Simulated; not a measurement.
## H_i (6-fold void) in KSbO3 (R-3), charge +1

How does the lattice of KSbO3 (R-3) respond to H_i (6-fold void) at charge +1, and which states lie at the filling edge? The model is a cell of 40 host atoms with 1 H put in.

Method: plane-wave PAW DFT, LDA; relaxation and single points of a defect supercell at fixed charge in a uniform background.

## Step 1: Starting point

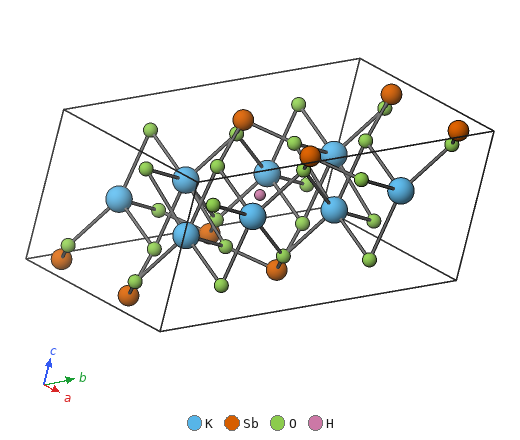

The starting structure, seen slightly off an axis (potassium blue, antimony orange, oxygen green, hydrogen pink).

The cell holds 41 atoms: 8 K, 8 Sb, 24 O and 1 H. Cell: a = 10.721 Å, b = 10.721 Å, c = 6.692 Å, α = 66.4°, β = 66.4°, γ = 60.0°. It derives from KSbO3 (space group R-3). Nearest the centre at fractional (1.000, 0.000, 0.000): H41 at 0.00 Å, O15 at 2.48 Å, O37 at 2.48 Å, O8 at 2.48 Å, O29 at 2.48 Å, O20 at 2.48 Å, O26 at 2.48 Å, Sb33 at 2.91 Å. The cell carries charge +1.

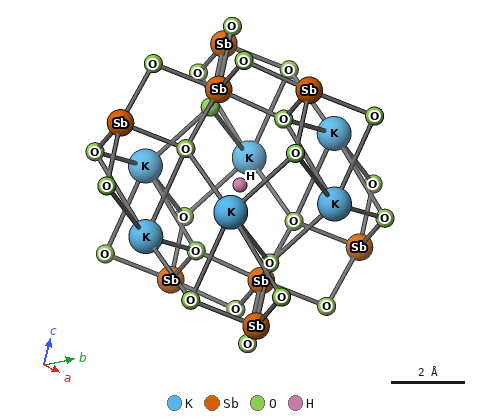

The atoms within 5 Å of the centre.

As a file:

```xyz
41
Lattice="-5.3606 9.2848 0.0000 -10.7212 0.0000 0.0000 -2.6803 1.5475 5.9333" Properties=species:S:1:pos:R:3 pbc="T T T"
K    -5.3606    3.0949    5.4939
K    -5.3606    3.0949    0.4394
Sb   -8.0409    4.6424    2.9092
Sb   -2.6803    1.5475    3.0241
O    -4.2728    1.2659    1.8280
O    -6.4483    4.9240    4.1053
O    -7.4885    3.0674    1.8280
O    -3.2327    3.1224    4.1053
O    -4.3205    4.9515    1.8280
O    -6.4007    1.2384    4.1053
K   -10.7212    3.0949    5.4939
K   -10.7212    3.0949    0.4394
Sb  -13.4015    4.6424    2.9092
Sb   -8.0409    1.5475    3.0241
O    -9.6334    1.2659    1.8280
O   -11.8089    4.9240    4.1053
O   -12.8490    3.0674    1.8280
O    -8.5933    3.1224    4.1053
O    -9.6810    4.9515    1.8280
O   -11.7613    1.2384    4.1053
K    -8.0409    7.7373    5.4939
K    -8.0409    7.7373    0.4394
Sb  -10.7212    9.2848    2.9092
Sb   -5.3606    6.1899    3.0241
O    -6.9531    5.9083    1.8280
O    -9.1286    9.5664    4.1053
O   -10.1688    7.7098    1.8280
O    -5.9130    7.7648    4.1053
O    -7.0008    9.5939    1.8280
O    -9.0810    5.8808    4.1053
K   -13.4015    7.7373    5.4939
K   -13.4015    7.7373    0.4394
Sb  -16.0818    9.2848    2.9092
Sb  -10.7212    6.1899    3.0241
O   -12.3137    5.9083    1.8280
O   -14.4892    9.5664    4.1053
O   -15.5293    7.7098    1.8280
O   -11.2736    7.7648    4.1053
O   -12.3613    9.5939    1.8280
O   -14.4416    5.8808    4.1053
H    -5.3606    9.2848    0.0000
```

The host's dielectric constants go in as inputs: (3.48, 3.48, 2.84) for the electrons alone, (8.11, 8.11, 5.57) with the ions, computed on the host (DFPT, PBEsol, on the LDA cell), and a cell off the functional's own equilibrium shifts the ionic part.

The cell's shortest repeat is 6.7 Å.

## Step 2: Geometry, LDA

Each atom starts 0.05 Å or so off its site in a random direction: a symmetric start keeps its symmetry, and would miss off-centre moves and Jahn–Teller distortions. Forces are taken at one point at (¼, ¼, ¼). The cell holds 1 electron fewer than the neutral one, with a uniform background that keeps it neutral on the whole.

Contents of qp1.relax/input.yaml:

```yaml
crystal:
  lattice:
    - [-2.68029191, 4.64240177, -1.0e-08]
    - [-5.36058382, 0.0, 0.0]
    - [-2.68029191, 1.54746727, 5.93331276]
  atoms:
    - { symbol: K, position: [0.35802102, 0.35802102, 0.92593694] }
    - { symbol: K, position: [0.64197898, 0.64197898, 0.07406306] }
    - { symbol: Sb, position: [0.83656018, 0.83656018, 0.49031946] }
    - { symbol: Sb, position: [0.16343982, 0.16343982, 0.50968054] }
    - { symbol: O, position: [0.16998406, 0.55804556, 0.30808903] }
    - { symbol: O, position: [0.83001594, 0.44195444, 0.69191097] }
    - { symbol: O, position: [0.55804556, 0.96388136, 0.30808903] }
    - { symbol: O, position: [0.44195444, 0.03611864, 0.69191097] }
    - { symbol: O, position: [0.96388136, 0.16998406, 0.30808903] }
    - { symbol: O, position: [0.03611864, 0.83001594, 0.69191097] }
  supercell: [2, 2, 1]
  defects: [{ interstitial: { symbol: H, position: [1.0, 0.0, 0.0] } }]
total_charge: 1
basis:
  ecutwfc: 420
  xc_grid: 2
hamiltonian:
  xc: lda
  pseudopotentials: { kind: paw, paw: { folder: soft_1 }, xc_functional: pbe }
kpoints:
  mp_grid: { grid: [1, 1, 1], shift: [0.25, 0.25, 0.25] }
scf:
  occupations: { method: fixed }
  max_iter: 60
output:
  forces: true
  charged_corrections: { epsilon: [3.48, 3.48, 2.84], static_epsilon: [8.11, 8.11, 5.57] }
relax:
  f_tol: 0.02
  max_steps: 80
  random_displacement: { amplitude: 0.05, seed: 3668 }
checkpoint:
  write: "../qp1.relax.run"
  compress: false
  write_wavefunctions: true
  write_every: 100000
```

The run is started by

```console
$ dft run input.yaml --threads 4 --pin off --max-ram 15073MiB --backend cpu --events-out ev --progress --plain --runs-dir out
```

Numbers of over 12 decimals in the logs are rounded to 6 here.

Log:

```text
[... repeated set-up lines and file paths are left out, and long positions are rounded to six places ...]
Engine: dft, x86_64-unknown-linux-gnu
Pseudopotentials: kind: paw
Pseudopotential: K, paw, valence charge 9, recommended cutoff 420 eV (normal), soft_1/K.paw
Pseudopotential: Sb, paw, valence charge 15, recommended cutoff 420 eV (normal), soft_1/Sb.paw
Pseudopotential: O, paw, valence charge 6, recommended cutoff 420 eV (normal), soft_1/O.paw
Pseudopotential: H, paw, valence charge 1, recommended cutoff 420 eV (normal), soft_1/H.paw
Functional definition: SPW92
  exchange = slater_x
  correlation = pw_c
Crystal: 41 atoms, lattice volume = 590.625 Å³
Basis set: ecut = 420 eV, 11471 PW (Γ), exchange–correlation on 144×144×90 points (8 copies of the dense FFT grid, shifted against one another)
Bands: 209, of which v1, the nominal top of the filled ones, is band 168 counted from 1 (167 counted from 0)
Symmetry: 1 space group operations
k-points: 1
Non-local potential: K, projectors of the file, l = 0: 3, l = 1: 2, l = 2: 2
Non-local potential: Sb, projectors of the file, l = 0: 2, l = 1: 2, l = 2: 2, l = 3: 1
Non-local potential: O, projectors of the file, l = 0: 2, l = 1: 2, l = 2: 1
Non-local potential: H, projectors of the file, l = 0: 2, l = 1: 1
PAW form: soft (Blöchl's): semilocal exchange-correlation on the pseudo side does not see the compensation charge
PAW frozen core: K, regenerated for the run's functional, and the local potential with it (the file was generated under x = pbe(κ = 0.804, μ = 0.219515), c = pbe(β = 0.066725))
PAW frozen core: Sb, regenerated for the run's functional, and the local potential with it (the file was generated under x = pbe(κ = 0.804, μ = 0.219515), c = pbe(β = 0.066725))
PAW frozen core: O, regenerated for the run's functional, and the local potential with it (the file was generated under x = pbe(κ = 0.804, μ = 0.219515), c = pbe(β = 0.066725))
PAW one-centre angular grid: K, 110 points (default); XC on 64 Gauss nodes
PAW one-centre angular grid: Sb, 590 points (default); XC on 64 Gauss nodes
PAW one-centre angular grid: O, 110 points (default); XC on 64 Gauss nodes
PAW one-centre angular grid: H, 110 points (default); XC on 64 Gauss nodes
Initial density: superposition of atomic densities (chi_scale 0.1, normalization cell, long waves kept (reshape's long-wave potential 0.12 eV rms))
Initial wavefunctions: pseudopotential atomic-orbital guess
Functional: x = slater, c = lda
SCF iter   1: F=—  HF=-76026.626738 eV  |F-HF|=—  |Δ(HF+E_count)|=         —  Δρ=6.70e-2  dr2=4.59e1  ethr=3.10e-3  ⟨swp⟩=4.0  Hψ=761  notcnv=0  defer=38
preconditioner: auto → Resta (q_TF=auto, 2.483 Å⁻¹)  ε∞=3.0  [insulator: Δε(μ)=1.467 eV  Ē_g=19.137 eV  n_scr=150 (ndim 8)  ℏωp=27.3 eV  f_vac=0.035  ε∞_Penn≈3.0]
SCF iter   2: F=—  HF=-76012.576247 eV  |F-HF|=—  |Δ(HF+E_count)|=    1.41e1  Δρ=3.22e-2  dr2=1.01e1  ethr=3.10e-3  ⟨swp⟩=3.0  Hψ=402  notcnv=0  defer=39
SCF iter   3: F=—  HF=-76008.657362 eV  |F-HF|=—  |Δ(HF+E_count)|=    3.92e0  Δρ=1.20e-2  dr2=9.32e-1  ethr=3.01e-3  ⟨swp⟩=2.0  Hψ=354  notcnv=0  defer=39
SCF iter   4: F=—  HF=-76008.511272 eV  |F-HF|=—  |Δ(HF+E_count)|=   1.46e-1  Δρ=9.95e-3  dr2=6.76e-1  ethr=2.77e-4  ⟨swp⟩=3.0  Hψ=301  notcnv=0  defer=39
SCF iter   5: F=—  HF=-76008.428446 eV  |F-HF|=—  |Δ(HF+E_count)|=   8.28e-2  Δρ=4.30e-3  dr2=1.37e-1  ethr=2.01e-4  ⟨swp⟩=3.0  Hψ=287  notcnv=0  defer=39
SCF iter   6: F=—  HF=-76008.406247 eV  |F-HF|=—  |Δ(HF+E_count)|=   2.22e-2  Δρ=1.47e-3  dr2=1.87e-2  ethr=4.08e-5  ⟨swp⟩=2.0  Hψ=233  notcnv=0  defer=39
SCF iter   7: F=—  HF=-76008.404934 eV  |F-HF|=—  |Δ(HF+E_count)|=   1.31e-3  Δρ=1.07e-3  dr2=7.57e-3  ethr=5.57e-6  ⟨swp⟩=2.0  Hψ=293  notcnv=0  defer=39
SCF iter   8: F=—  HF=-76008.404876 eV  |F-HF|=—  |Δ(HF+E_count)|=   5.85e-5  Δρ=3.47e-4  dr2=9.70e-4  ethr=2.25e-6  ⟨swp⟩=2.0  Hψ=280  notcnv=0  defer=39
SCF iter   9: F=—  HF=-76008.404886 eV  |F-HF|=—  |Δ(HF+E_count)|=   1.05e-5  Δρ=1.68e-4  dr2=1.89e-4  ethr=2.89e-7  ⟨swp⟩=2.0  Hψ=296  notcnv=0  defer=39
SCF iter  10: F=—  HF=-76008.404927 eV  |F-HF|=—  |Δ(HF+E_count)|=   4.05e-5  Δρ=6.52e-5  dr2=2.73e-5  ethr=5.63e-8  ⟨swp⟩=2.0  Hψ=239  notcnv=0  defer=39
SCF iter  11: F=—  HF=-76008.404936 eV  |F-HF|=—  |Δ(HF+E_count)|=   8.59e-6  Δρ=4.45e-5  dr2=1.15e-5  ethr=2.98e-9  ⟨swp⟩=5.0  Hψ=664  notcnv=0
SCF iter  12: F=-76008.404937 eV  HF=-76008.404937 eV  |F-HF|=5.69e-8  |Δ(HF+E_count)|=   1.00e-6  Δρ=1.51e-5  dr2=1.19e-6  ethr=2.98e-9  ⟨swp⟩=4.0  Hψ=606  notcnv=0
SCF 1 converged in 12 iterations: F = -76008.404937 eV  dr2 = 1.19e-6
  greatest PAW one-centre occupation: 0.999 electrons in one spin orbital (limit 2), on the Sb atom at site 2 (counted from 0), in its partial waves of l = 2
relax step   1: F+E_penalty+E_count = -76008.40493660 eV  Δ(F+E_penalty+E_count) = +0.000e0 eV  max|allowed force component| = 2.295e0 eV/Å  Δτ_max = 0.0000 Å  (12 SCF iters, dr2 threshold 1.00e-5 eV, accepted)
[... the SCF cycles and remarks between the steps are left out from here to the last step ...]
relax step   2: F+E_penalty+E_count = -76009.22382825 eV  Δ(F+E_penalty+E_count) = -8.189e-1 eV  max|allowed force component| = 1.077e0 eV/Å  Δτ_max = 0.1949 Å  (8 SCF iters, dr2 threshold 1.00e-4 eV, accepted)
relax step   3: F+E_penalty+E_count = -76009.65568481 eV  Δ(F+E_penalty+E_count) = -4.319e-1 eV  max|allowed force component| = 9.223e-1 eV/Å  Δτ_max = 0.1977 Å  (7 SCF iters, dr2 threshold 7.25e-5 eV, accepted)
relax step   4: F+E_penalty+E_count = -76010.07216391 eV  Δ(F+E_penalty+E_count) = -4.165e-1 eV  max|allowed force component| = 1.579e0 eV/Å  Δτ_max = 0.1960 Å  (6 SCF iters, dr2 threshold 1.00e-4 eV, accepted)
relax step   5: F+E_penalty+E_count = -76010.79427800 eV  Δ(F+E_penalty+E_count) = -7.221e-1 eV  max|allowed force component| = 2.516e0 eV/Å  Δτ_max = 0.1962 Å  (6 SCF iters, dr2 threshold 1.00e-4 eV, accepted)
relax step   6: F+E_penalty+E_count = -76012.03321395 eV  Δ(F+E_penalty+E_count) = -1.239e0 eV  max|allowed force component| = 3.141e0 eV/Å  Δτ_max = 0.1958 Å  (6 SCF iters, dr2 threshold 1.00e-4 eV, accepted)
relax step   7: F+E_penalty+E_count = -76012.48546593 eV  Δ(F+E_penalty+E_count) = -4.523e-1 eV  max|allowed force component| = 4.308e0 eV/Å  Δτ_max = 0.1924 Å  (7 SCF iters, dr2 threshold 1.00e-4 eV, accepted)
relax step   8: F+E_penalty+E_count = -76012.93576666 eV  Δ(F+E_penalty+E_count) = -4.503e-1 eV  max|allowed force component| = 1.296e0 eV/Å  Δτ_max = 0.1945 Å  (6 SCF iters, dr2 threshold 1.00e-4 eV, accepted)
relax step   9: F+E_penalty+E_count = -76012.97712342 eV  Δ(F+E_penalty+E_count) = -4.136e-2 eV  max|allowed force component| = 6.913e-1 eV/Å  Δτ_max = 0.2000 Å  (7 SCF iters, dr2 threshold 1.00e-4 eV, accepted)
relax step  10: F+E_penalty+E_count = -76013.05727497 eV  Δ(F+E_penalty+E_count) = -8.015e-2 eV  max|allowed force component| = 5.354e-1 eV/Å  Δτ_max = 0.1606 Å  (6 SCF iters, dr2 threshold 4.32e-5 eV, accepted)
relax step  11: F+E_penalty+E_count = -76013.08896026 eV  Δ(F+E_penalty+E_count) = -3.169e-2 eV  max|allowed force component| = 4.790e-1 eV/Å  Δτ_max = 0.1611 Å  (6 SCF iters, dr2 threshold 8.16e-5 eV, accepted)
relax step  12: F+E_penalty+E_count = -76013.09891254 eV  Δ(F+E_penalty+E_count) = -9.952e-3 eV  max|allowed force component| = 2.307e-1 eV/Å  Δτ_max = 0.0433 Å  (5 SCF iters, dr2 threshold 1.00e-4 eV, accepted)
relax step  13: F+E_penalty+E_count = -76013.10611675 eV  Δ(F+E_penalty+E_count) = -7.204e-3 eV  max|allowed force component| = 1.632e-1 eV/Å  Δτ_max = 0.0926 Å  (6 SCF iters, dr2 threshold 1.24e-5 eV, accepted)
relax step  14: F+E_penalty+E_count = -76013.10824452 eV  Δ(F+E_penalty+E_count) = -2.128e-3 eV  max|allowed force component| = 8.206e-2 eV/Å  Δτ_max = 0.0413 Å  (6 SCF iters, dr2 threshold 6.18e-6 eV, accepted)
relax step  15: F+E_penalty+E_count = -76013.11007424 eV  Δ(F+E_penalty+E_count) = -1.830e-3 eV  max|allowed force component| = 1.019e-1 eV/Å  Δτ_max = 0.0893 Å  (7 SCF iters, dr2 threshold 1.70e-6 eV, accepted)
relax step  16: F+E_penalty+E_count = -76013.11153871 eV  Δ(F+E_penalty+E_count) = -1.464e-3 eV  max|allowed force component| = 4.741e-2 eV/Å  Δτ_max = 0.0224 Å  (6 SCF iters, dr2 threshold 2.63e-6 eV, accepted)
relax step  17: F+E_penalty+E_count = -76013.11179095 eV  Δ(F+E_penalty+E_count) = -2.522e-4 eV  max|allowed force component| = 2.138e-2 eV/Å  Δτ_max = 0.0087 Å  (6 SCF iters, dr2 threshold 4.86e-7 eV, accepted)
SCF iter   1: F=—  HF=-76013.111513 eV  |F-HF|=—  |Δ(HF+E_count)|=         —  Δρ=1.58e-4  dr2=6.82e-5  ethr=2.82e-7  ⟨swp⟩=5.0  Hψ=417  notcnv=0  defer=39
SCF iter   2: F=—  HF=-76013.111843 eV  |F-HF|=—  |Δ(HF+E_count)|=   3.31e-4  Δρ=7.80e-5  dr2=1.52e-5  ethr=2.03e-8  ⟨swp⟩=2.0  Hψ=323  notcnv=0  defer=33
SCF iter   3: F=—  HF=-76013.111842 eV  |F-HF|=—  |Δ(HF+E_count)|=   1.09e-6  Δρ=3.90e-5  dr2=6.91e-6  ethr=4.52e-9  ⟨swp⟩=2.0  Hψ=345  notcnv=0  defer=33
SCF iter   4: F=—  HF=-76013.111841 eV  |F-HF|=—  |Δ(HF+E_count)|=   1.15e-6  Δρ=9.22e-6  dr2=4.43e-7  ethr=2.06e-9  ⟨swp⟩=2.0  Hψ=285  notcnv=0  defer=33
SCF iter   5: F=—  HF=-76013.111841 eV  |F-HF|=—  |Δ(HF+E_count)|=   6.05e-9  Δρ=5.33e-6  dr2=1.47e-7  ethr=2.98e-11  ⟨swp⟩=5.0  Hψ=735  notcnv=0
SCF iter   6: F=-76013.111841 eV  HF=-76013.111841 eV  |F-HF|=6.11e-10  |Δ(HF+E_count)|=   2.28e-8  Δρ=1.42e-6  dr2=1.07e-8  ethr=2.98e-11  ⟨swp⟩=4.0  Hψ=669  notcnv=0
SCF 18 converged in 6 iterations: F = -76013.111841 eV  dr2 = 1.07e-8
relax step  18: F+E_penalty+E_count = -76013.11184096 eV  Δ(F+E_penalty+E_count) = -5.001e-5 eV  max|allowed force component| = 1.440e-2 eV/Å  Δτ_max = 0.0042 Å  (6 SCF iters, accepted)
NSCF: frozen V_eff on 1 k-points
the band table was solved once a step of the walk had ended and its energy, with any forces and stress, was formed, with the checks that follow a solve (967 applications of the Hamiltonian). They found nothing against the state; [...]
SCF converged after 6 iterations
Free energy (F): -76013.111841 eV
Harris-Foulkes:  -76013.111841 eV  (|F-HF|=6.11e-10)
Internal energy: -76013.111841 eV  (E = F + TS)
E sigma→0 (E₀):  -76013.111841 eV
Fermi energy:    5.597046 eV
--- Per-component energies (eV) ---
  E_band       = -2353.994403
  E_kinetic    = 7421.649525
  E_local      = -29802.575710  (includes V_loc(G=0)·N_el)
  E_nonlocal   = 4620.232149
  E_hartree    = 11942.638980
  E_xc         = -3543.165594
  E_vxc        = -4218.759318  (∫ρ·V_xc dr)
  E_paw        = -44795.588936  (= ΣΔE_a)
  E_vpaw       = -4259.839075  (= ΣTr[D̂ρ^β])
  E_aug_tail   = 0.018744  (compensation charges beyond the density's cutoff)
  E_ewald      = -21865.177603
  E_core_change = 8.856603  (= ΣΔE_core)
  E_smearing   = -0.000000  (= −TS)
  E_closure    = -0.000000  (closes the sum)
  E_deformation_potential = 15.597404  (in the stress; not in F)
  Σ components = -76013.111841   (vs F -76013.111841, Δ=0.00e0)
--- Forces (eV/Å), atoms counted from 1 ---
  atom   1  K     -0.00083904    -0.00075022     0.00039894
  atom   2  K     -0.00024030    -0.00024327    -0.00004139
  [... 1 atom left out ...]
  atom   4  Sb     0.00138339    -0.00555596     0.00129779
  [... 3 atoms left out ...]
  atom   8  O     -0.01440081     0.00660094    -0.01245582
  [... 6 atoms left out ...]
  atom  15  O     -0.00065644     0.00085432    -0.00110052
  [... 4 atoms left out ...]
  atom  20  O     -0.00037939     0.00099124    -0.00105809
  [... 5 atoms left out ...]
  atom  26  O      0.00042388     0.00210398    -0.00054485
  [... 2 atoms left out ...]
  atom  29  O      0.00102688     0.00066555    -0.00042099
  [... 2 atoms left out ...]
  atom  32  K     -0.00007346     0.00005635    -0.00007510
  atom  33  Sb     0.00025001    -0.00114199     0.00142779
  [... 3 atoms left out ...]
  atom  37  O      0.00034802    -0.00021044    -0.00055850
  [... 3 atoms left out ...]
  atom  41  H      0.01348527    -0.00622174     0.01113647
  max |Σ_I F_I| component: 1.71e-5 eV/Å
--- Charged-cell corrections in eV (Makov–Payne, q = +1.000 e, ε = [8.110, 8.110, 5.570]) ---
  F (periodic)     = -76013.111841  (uncorrected; the corrections below are reported, never added to it)
  E_corr1          = +0.338848  (monopole, q²α_M/2ε̄L, of the cell on which ε is isotropic)
  F Makov-Payne    = -76012.772993  (F + E_corr1; no measured alignment; for a localised charge, not one spread in a band: unchecked)
  no potential alignment in this run, which stands beside a crystal: run the host's input off dft write-host-input, and read the two finished runs by dft place-levels (neither reads a slab, a wire or a sheet, whose cell leaves a vacuum)
--- Band table (eV) ---
  k-point 0: bands = ["-22.3606", "-22.3348", "-22.3130", "-22.2689", [... 201 left out ...] "15.4199", "15.4713", "15.5992", "15.7444"]
--- Relaxed structure (18 steps of the walk, 18 accepted, 0 SCFs on fresh bases) ---
  F+E_penalty+E_count = -76013.11184096 eV   max|allowed force component| = 1.440e-2 eV/Å
  atoms:
    - { symbol: K, position: [0.173252, 0.195019, 0.930148] }
    - { symbol: K, position: [0.322882, 0.319082, 0.079289] }
    [... 1 atom left out ...]
    - { symbol: Sb, position: [0.066989, 0.093495, 0.500584] }
    [... 3 atoms left out ...]
    - { symbol: O, position: [0.201407, 0.019304, 0.723420] }
    [... 6 atoms left out ...]
    - { symbol: O, position: [0.086176, 0.780634, 0.304665] }
    [... 4 atoms left out ...]
    - { symbol: O, position: [0.018708, 0.919684, 0.688131] }
    [... 5 atoms left out ...]
    - { symbol: O, position: [0.905469, 0.227364, 0.688571] }
    [... 2 atoms left out ...]
    - { symbol: O, position: [0.977940, 0.086640, 0.299891] }
    [... 2 atoms left out ...]
    - { symbol: K, position: [0.817317, 0.822063, 0.074596] }
    - { symbol: Sb, position: [0.917251, 0.916814, 0.489587] }
    [... 3 atoms left out ...]
    - { symbol: O, position: [0.775123, 0.978046, 0.314545] }
    [... 3 atoms left out ...]
    - { symbol: H, position: [0.161476, -0.053258, -0.162897] }
```

It took 57 s on 4 threads of Intel Xeon Platinum 8488C (Sapphire Rapids), shared host; peak memory 1 GiB; 3.3 min of CPU time.

The steps of the relaxation:

```
step  energy less that of the first step (eV)  largest force component (eV/Å)
   1                                   0.0000                          2.2947
   2                                  -0.8189                          1.0768
   3                                  -1.2507                          0.9223
   4                                  -1.6672                          1.5786
   5                                  -2.3893                          2.5162
   6                                  -3.6283                          3.1407
   7                                  -4.0805                          4.3079
   8                                  -4.5308                          1.2959
   9                                  -4.5722                          0.6913
  10                                  -4.6523                          0.5354
  11                                  -4.6840                          0.4790
  12                                  -4.6940                          0.2307
  13                                  -4.7012                          0.1632
  14                                  -4.7033                          0.0821
  15                                  -4.7051                          0.1019
  16                                  -4.7066                          0.0474
  17                                  -4.7069                          0.0214
  18                                  -4.7069                          0.0144
```

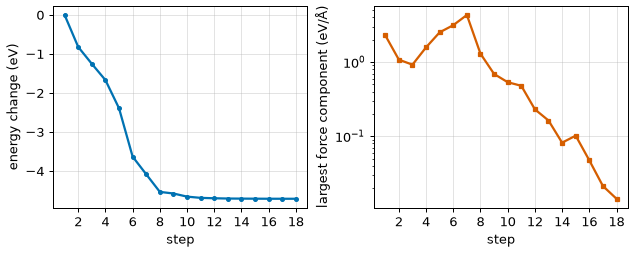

Energy and largest force along the relaxation.

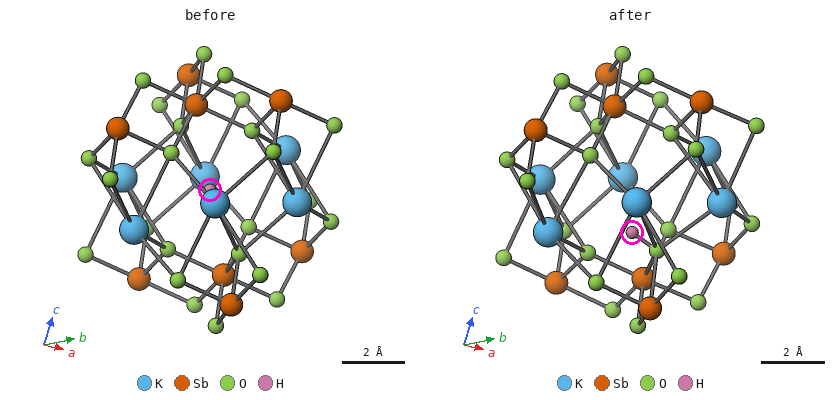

Before and after: the atoms that start within 5 Å of the centre. H41, which moves most, is ringed if it is among them.

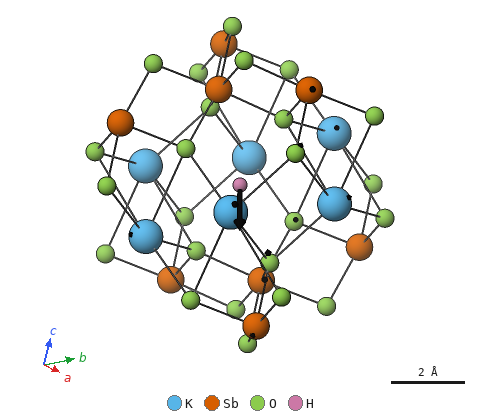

Displacements in the relaxation from the typed sites near the centre, scaled, the mean shift taken out; the longest in the cell stands for 1.58 Å.

The atoms that moved most (Å, from the sites as typed, ahead of the random displacement, the mean shift of all atoms taken out):

```
atom      dx      dy      dz  length
 H41   0.141   1.241  -0.968   1.581
  O8   0.006  -0.139   0.185   0.231
 K12  -0.095   0.124   0.144   0.213
 Sb4  -0.024  -0.157  -0.056   0.168
 O17  -0.110  -0.042   0.114   0.164
  K1  -0.153  -0.053   0.023   0.164
 K11   0.122  -0.029   0.029   0.129
 O26  -0.010  -0.099  -0.022   0.102
```

The largest force component ends at 0.0144 eV/Å, within the tolerance of 0.02 eV/Å. The energy fell by 4.71 eV, counted from the randomly displaced start.

Neighbours of H41 at the end:

```
atom  distance (Å)
  O8         0.983
 O20         2.306
 Sb4         2.443
 K12         2.525
 O16         2.647
 K11         2.734
Sb13         2.775
 O15         2.926
```

Among the atoms that came to bonding distance: O8–H41 0.98 Å (from 2.48).

(Continued in part 2 of 2.)

[Logs are printed without paths, hosts, clocks, repeated set-up lines and the standing remarks that a program may print on its own settings, such as how far it seeks lower states.]

[Hosts, paths, dates, database ids (printed as entryN), source tags and the programs' standing remarks are cut or masked in the printed files.]

[A defect's name tells the site on which it was built; relaxed atoms can leave that site.]

[For some hosts the program warned that the k-mesh of the response run may be too coarse for force constants and the static dielectric constant; such warnings are not shown here.]
